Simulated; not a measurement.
# Bilayer T-GeI2 in a field along the normal: induced dipole (PBEsol)

A gate puts a field across bilayer T-GeI2. How large is the induced dipole, and what happens to the gap?

All values are computed: unnamed code, PBEsol, plane waves, no spin–orbit coupling; sawtooth field with a dipole correction, atoms held at their zero-field places, cell area 14.77 Å². The field is the one in the vacuum. Energy changes count from the zero-field run.

```
field (V/Å)  dipole (e·Å)  energy change (meV)  gap on the path (eV)
       0.05         0.047                 -1.2                  1.93
        0.1         0.093                 -4.7                  1.91
        0.2             ?                    ?                     ?
        0.3         0.279                -41.9                  1.78
        0.4         0.373                -74.5                  1.70
```

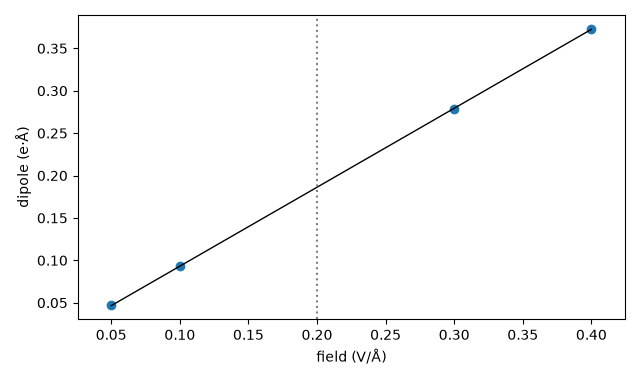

The shown rows (points), the fit (line) and the place of the withheld row (dotted).

**Fit.** A least-squares line through the shown values, as rounded, is dipole = 0.000 + 0.931 × field (V/Å); it misses them by 0.001 e·Å at most. The fit misses the rows by 0.000 e·Å on average, and their plain mean by 0.128 e·Å, so the fit does better. The slope is the electronic polarisability of the cell, α = 0.931 e·Å²/V. It also sets the energy, −αF²/2 for a sheet without a dipole of its own: -74.5 meV at 0.4 V/Å. From the weakest to the strongest field the gap on the path changes by -0.23 eV, since the field shifts the levels of one sheet against the other.

**The withheld row.** The prediction is 0.000 + 0.931 × (0.2) = 0.186 e·Å. The run gave dipole 0.186 e·Å, energy change -18.6 meV, gap on the path 1.86 eV. The miss in dipole is +0.000 e·Å, within the scatter of the fitted rows. The mean of the shown rows would have missed by -0.012 e·Å.

Ions don't move, so the lattice part of the screening is missing; semilocal functionals overestimate polarisabilities somewhat.

Wall times in the study that this comes from, which may hold more runs than are used here (GeI2, 6 atoms, k-mesh 6×6×1, cutoff 420 eV), all on 4 threads of Arm Neoverse V1, shared host:

| run | level | runs | wall time |
| --- | --- | --- | --- |
| relaxation of atoms | PBEsol+D3(BJ) | 1 | 8 s |
| SCF, states at listed k-points and DOS | PBEsol | 1 | 16 s |
| SCF and bands | PBEsol | 5 | 38 to 40 s each |

[Logs are printed without paths, hosts, clocks, repeated set-up lines and the standing remarks that a program may print on its own settings, such as how far it seeks lower states.]
